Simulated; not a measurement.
**AlGeH4NO: one molecule under many settings**

How do the results and run time of AlGeH4NO respond when the settings are drawn wide?

The runs use an electronic-structure code, Gaussian basis; the settings change from run to run.

**1. The molecule**

The structure was relaxed beforehand with PBE0-D4 in a triple-zeta def2 set.

SMILES `[OH][GeH]1[NH][AlH]1`, 8 atoms, charge 0, spin multiplicity 1.

Atoms are counted from 1 here; the program's logs count them from 0.

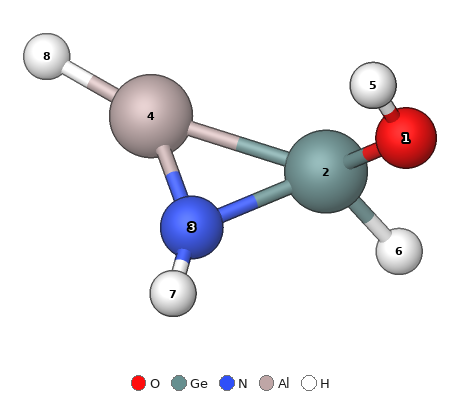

The geometry (oxygen red, germanium teal, nitrogen blue, aluminium light grey, hydrogen white); atoms are numbered from 1 in the order of the file.

Geometry (Å):

```xyz
8
charge 0, multiplicity 1
O    -1.9145    0.2399    0.9814
Ge   -0.8267   -0.0802   -0.4040
N     0.9051    0.6798   -0.1881
Al    1.3426   -1.0147   -0.3248
H    -1.5669   -0.1220    1.7996
H    -1.6507    0.5452   -1.5466
H     1.1876    1.6443   -0.0946
H     2.6156   -1.9495   -0.2788
```

**2. CAM-B3LYP/aug-cc-pVDZ**

This run has D4 dispersion.

The input, in.yaml:

```yaml
crystal:
  periodic: [false, false, false]
  atoms:
    - {symbol: O, position_ang: [-1.914523, 0.239860, 0.981443]}
    - {symbol: Ge, position_ang: [-0.826685, -0.080202, -0.403951]}
    - {symbol: N, position_ang: [0.905097, 0.679781, -0.188054]}
    - {symbol: Al, position_ang: [1.342571, -1.014661, -0.324776]}
    - {symbol: H, position_ang: [-1.566883, -0.121990, 1.799568]}
    - {symbol: H, position_ang: [-1.650683, 0.545239, -1.546623]}
    - {symbol: H, position_ang: [1.187634, 1.644258, -0.094580]}
    - {symbol: H, position_ang: [2.615570, -1.949487, -0.278827]}
basis:
  gaussian: {orbitals: aug-cc-pVDZ}
hamiltonian: {xc: {name: CAM-B3LYP}, dispersion: d4}
output: {forces: true}
```

Command:

```
dft run in.yaml --threads 2 --pin off --events-out ev --progress --plain --max-ram 4352MiB
```

Output, cut to the lines that bear on the results:

```text
Functional definition: CAM-B3LYP
  name "CAM-B3LYP"
  cite "Yanai, Tew & Handy, Chem. Phys. Lett. 393, 51 (2004) doi:10.1016/j.cplett.2004.06.011"
  cite "Iikura, Tsuneda, Yanai & Hirao, J. Chem. Phys. 115, 3540 (2001) doi:10.1063/1.1383587"
  cite "Becke, Phys. Rev. A 38, 3098 (1988) doi:10.1103/PhysRevA.38.3098"
  cite "Lee, Yang & Parr, Phys. Rev. B 37, 785 (1988) doi:10.1103/PhysRevB.37.785"
  cite "Vosko, Wilk & Nusair, Can. J. Phys. 58, 1200 (1980) doi:10.1139/p80-159"
[...]
  # Exact exchange under (alpha + beta erf(omega r))/r, Becke's under what is left of 1/r.
[...]
1464 factors; integrals over basis functions are off by at most 1.0e-3 eV
608 factors; integrals over basis functions are off by at most 1.1e-5 eV
[...]
mean field -66719.32848419 eV, -2451.8900978089 hartree, gradient 5.6e-5 eV, S^2 0.000000; 0 other end points of the search recorded, 0 dependent functions left out
[...]
reference -66719.32864250 eV, -2451.8901036267 hartree; 32, 32 occupied and 113, 113 virtual orbitals, 1464 factors
Total energy: -66719.47186618 eV, -2451.8953670000 hartree
Atom 0 at    -1.914523     0.239860     0.981443 Å, force    -0.268686     0.092525     0.248947 eV/Å
Atom 1 at    -0.826685    -0.080202    -0.403951 Å, force     0.050884    -0.154767    -0.492574 eV/Å
Atom 2 at     0.905097     0.679781    -0.188054 Å, force    -0.077836     0.427234     0.034047 eV/Å
Atom 3 at     1.342571    -1.014661    -0.324776 Å, force     0.243640    -0.511634    -0.017032 eV/Å
Atom 4 at    -1.566883    -0.121990     1.799568 Å, force    -0.015099    -0.029165     0.183216 eV/Å
Atom 5 at    -1.650683     0.545239    -1.546623 Å, force     0.027525    -0.010981     0.035073 eV/Å
Atom 6 at     1.187634     1.644258    -0.094580 Å, force     0.109384     0.167246     0.017306 eV/Å
Atom 7 at     2.615570    -1.949487    -0.278827 Å, force    -0.069812     0.019543    -0.008983 eV/Å
Dipole moment:     0.489316    -0.223561    -0.006477 e Å
```

Run time: 7 s. Hardware: 2 threads of Arm Neoverse V2, shared host; peak memory 0.52 GiB.

Largest force 0.567 eV/Å, dipole 2.58 D.

**3. B97M-V/def2-mTZVP**

This run has multiplicity 3, restricted open-shell orbitals, atoms shaken by 0.03 Å, the search for lower states set to light.

The input, in.yaml:

```yaml
crystal:
  periodic: [false, false, false]
  atoms:
    - {symbol: O, position_ang: [-1.946108, 0.219166, 0.952599]}
    - {symbol: Ge, position_ang: [-0.830920, -0.094589, -0.385548]}
    - {symbol: N, position_ang: [0.910326, 0.594088, -0.169132]}
    - {symbol: Al, position_ang: [1.331381, -0.979359, -0.324790]}
    - {symbol: H, position_ang: [-1.521187, -0.170011, 1.791176]}
    - {symbol: H, position_ang: [-1.666558, 0.547866, -1.501914]}
    - {symbol: H, position_ang: [1.162948, 1.668561, -0.092131]}
    - {symbol: H, position_ang: [2.614042, -1.973899, -0.280660]}
basis:
  gaussian: {orbitals: def2-mTZVP}
magnetization: {spin_polarized: false, initial_magnetization: 2}
hamiltonian: {xc: {name: B97M-V}}
scf: {lower_state_search: light}
output: {forces: true}
```

The command is unchanged.

Output, cut to the lines that bear on the results:

```text
Functional definition: B97M-V
  name "B97M-V"
  cite "Mardirossian & Head-Gordon, J. Chem. Phys. 142, 074111 (2015) doi:10.1063/1.4907719"
  cite "Becke, J. Chem. Phys. 107, 8554 (1997) doi:10.1063/1.475007"
  cite "Vydrov & Van Voorhis, J. Chem. Phys. 133, 244103 (2010) doi:10.1063/1.3521275"
  # Of w^i u^j: cxij and so on, Table III.
[...]
  gx(w, u) = cx00 + cx01*u + cx02*u^2 + (cx10 + cx11*u)*w
  gss(w, u) = css00 + css02*u^2 + css10*w + (css32*w^3 + css42*w^4)*u^2
  gos(w, u) = cos00 + cos01*u + cos03*u^3 + cos10*w + cos32*w^3*u^2
[...]
      + integral(e_c_pw_mod_opposite_spin*gos(b97_w_opposite, b97_u_opposite)) + vv10(b, c)
1040 factors; their error is unknown
[...]
mean field -66701.94730164 eV, -2451.2513511316 hartree, gradient 2.9e-6 eV, S^2 2.000000; 6 other end points of the search recorded, 0 dependent functions left out
[...]
reference -66701.94736808 eV, -2451.2513535730 hartree; 33, 31 occupied and 80, 82 virtual orbitals, 1040 factors
Total energy: -66701.94736808 eV, -2451.2513535730 hartree
Atom 0 at    -1.946108     0.219166     0.952599 Å, force     1.013024    -0.795536     2.842918 eV/Å
Atom 1 at    -0.830920    -0.094589    -0.385548 Å, force    -3.663924     1.630499    -0.795622 eV/Å
Atom 2 at     0.910326     0.594088    -0.169132 Å, force    -0.215320     5.515000     0.620326 eV/Å
Atom 3 at     1.331381    -0.979359    -0.324790 Å, force     4.380267    -5.276861    -0.431861 eV/Å
Atom 4 at    -1.521187    -0.170011     1.791176 Å, force    -1.167793     1.067767    -1.555207 eV/Å
Atom 5 at    -1.666558     0.547866    -1.501914 Å, force     0.039233     0.547701    -0.629804 eV/Å
Atom 6 at     1.162948     1.668561    -0.092131 Å, force    -1.134018    -3.016969    -0.230322 eV/Å
Atom 7 at     2.614042    -1.973899    -0.280660 Å, force     0.748531     0.328399     0.179572 eV/Å
Dipole moment:     0.180034     0.243512     0.175143 e Å
```

It took 61 s on 2 threads of Arm Neoverse V2, shared host; peak memory 0.44 GiB.

Largest force 6.872 eV/Å, dipole 1.68 D.

**4. B97/def2-TZVP**

Options: charge -1, multiplicity 2, restricted open-shell orbitals, the search for lower states set to off.

The input, in.yaml:

```yaml
crystal:
  periodic: [false, false, false]
  atoms:
    - {symbol: O, position_ang: [-1.914523, 0.239860, 0.981443]}
    - {symbol: Ge, position_ang: [-0.826685, -0.080202, -0.403951]}
    - {symbol: N, position_ang: [0.905097, 0.679781, -0.188054]}
    - {symbol: Al, position_ang: [1.342571, -1.014661, -0.324776]}
    - {symbol: H, position_ang: [-1.566883, -0.121990, 1.799568]}
    - {symbol: H, position_ang: [-1.650683, 0.545239, -1.546623]}
    - {symbol: H, position_ang: [1.187634, 1.644258, -0.094580]}
    - {symbol: H, position_ang: [2.615570, -1.949487, -0.278827]}
basis:
  gaussian: {orbitals: def2-TZVP}
total_charge: -1
magnetization: {spin_polarized: false, initial_magnetization: 1}
hamiltonian: {xc: {name: B97}}
scf: {lower_state_search: off}
output: {forces: true}
```

Launched as before.

Output, cut to the lines that bear on the results:

```text
Functional definition: B97
  name "B97"
  cite "Becke, J. Chem. Phys. 107, 8554 (1997) doi:10.1063/1.475007"
[...]
      + integral(e_c_pw_opposite_spin*poly(b97_u_opposite, cos0, cos1, cos2))
[...]
1130 factors; their error is unknown
[...]
mean field -66714.41258602 eV, -2451.7094418833 hartree, gradient 5.2e-6 eV, S^2 0.750000; 0 other end points of the search recorded, 0 dependent functions left out
[...]
reference -66714.41262194 eV, -2451.7094432033 hartree; 33, 32 occupied and 138, 139 virtual orbitals, 1130 factors
Total energy: -66714.41262194 eV, -2451.7094432033 hartree
Atom 0 at    -1.914523     0.239860     0.981443 Å, force    -1.029584     0.565079     0.620056 eV/Å
Atom 1 at    -0.826685    -0.080202    -0.403951 Å, force     1.111715    -0.826954    -0.465929 eV/Å
Atom 2 at     0.905097     0.679781    -0.188054 Å, force    -0.428130     1.641500     0.113945 eV/Å
Atom 3 at     1.342571    -1.014661    -0.324776 Å, force     0.318856    -1.463404    -0.011211 eV/Å
Atom 4 at    -1.566883    -0.121990     1.799568 Å, force     0.258491    -0.166679    -0.042909 eV/Å
Atom 5 at    -1.650683     0.545239    -1.546623 Å, force    -0.327293     0.354491    -0.146118 eV/Å
Atom 6 at     1.187634     1.644258    -0.094580 Å, force    -0.044364     0.023683    -0.025697 eV/Å
Atom 7 at     2.615570    -1.949487    -0.278827 Å, force     0.140309    -0.127717    -0.042137 eV/Å
Dipole moment:    -0.606078     0.560390     0.121304 e Å
Checks for a lower state left out: stability, starts, cluster_reference, orbital_swaps, neighbouring_geometries, increment
```

Wall time 12 s (2 threads of Arm Neoverse V2, shared host); peak memory 0.49 GiB.

Largest force 1.700 eV/Å.

**5. PBE0/cc-pVTZ-DK**

Set apart from the defaults: atoms shaken by 0.03 Å, density fitting with def2-universal-jkfit, a point charge of 1.00 e beside it.

The input, in.yaml:

```yaml
crystal:
  periodic: [false, false, false]
  atoms:
    - {symbol: O, position_ang: [-1.916057, 0.252194, 0.984832]}
    - {symbol: Ge, position_ang: [-0.828272, -0.094532, -0.423063]}
    - {symbol: N, position_ang: [0.910734, 0.669802, -0.174349]}
    - {symbol: Al, position_ang: [1.338109, -1.047442, -0.338543]}
    - {symbol: H, position_ang: [-1.565041, -0.168224, 1.777542]}
    - {symbol: H, position_ang: [-1.633894, 0.542513, -1.552432]}
    - {symbol: H, position_ang: [1.134944, 1.628083, -0.111217]}
    - {symbol: H, position_ang: [2.533202, -1.943771, -0.275651]}
basis:
  gaussian: {orbitals: cc-pVTZ-DK, fitting: {mean_field: def2-universal-jkfit}, point_charges: [{charge: 1.00, position_ang: [7.298, 0.777, 0.937]}]}
hamiltonian: {xc: {name: PBE0}}
output: {forces: true}
```

Launched as before.

Output, cut to the lines that bear on the results:

```text
Functional definition: PBE0
  name "PBE0"
  cite "Adamo & Barone, J. Chem. Phys. 110, 6158 (1999) doi:10.1063/1.478522"
  cite "Perdew, Burke & Ernzerhof, Phys. Rev. Lett. 77, 3865 (1996) doi:10.1103/PhysRevLett.77.3865"
  parent pbe
[...]
620 factors; integrals over basis functions are off by at most 1.1e0 eV
[...]
mean field -67312.93860274 eV, -2473.7048673020 hartree, gradient 5.9e-5 eV, S^2 0.000000; 0 other end points of the search recorded, 0 dependent functions left out
[...]
reference -67312.93863720 eV, -2473.7048685687 hartree; 32, 32 occupied and 161, 161 virtual orbitals, 620 factors
Total energy: -67312.93863720 eV, -2473.7048685687 hartree
Relativity: scalar
Atom 0 at    -1.916057     0.252194     0.984832 Å, force     0.555685    -0.297013    -0.343847 eV/Å
Atom 1 at    -0.828272    -0.094532    -0.423063 Å, force    -0.258602     0.078028     0.590953 eV/Å
Atom 2 at     0.910734     0.669802    -0.174349 Å, force    -0.158870    -1.407135    -0.203583 eV/Å
Atom 3 at     1.338109    -1.047442    -0.338543 Å, force    -1.562771     1.215296    -0.023296 eV/Å
Atom 4 at    -1.565041    -0.168224     1.777542 Å, force    -0.153913     0.114975    -0.134855 eV/Å
Atom 5 at    -1.633894     0.542513    -1.552432 Å, force    -0.004698     0.020724    -0.062184 eV/Å
Atom 6 at     1.134944     1.628083    -0.111217 Å, force     0.338412     1.063414     0.108445 eV/Å
Atom 7 at     2.533202    -1.943771    -0.275651 Å, force     1.246857    -0.788036     0.067918 eV/Å
Dipole moment:     0.261910    -0.224250    -0.051413 e Å
```

Run time: 3.6 s. Hardware: 2 threads of Arm Neoverse V2, shared host; peak memory 0.3 GiB.

Largest force 1.980 eV/Å, dipole 1.67 D.

(Part 1 of 2 ends here.)
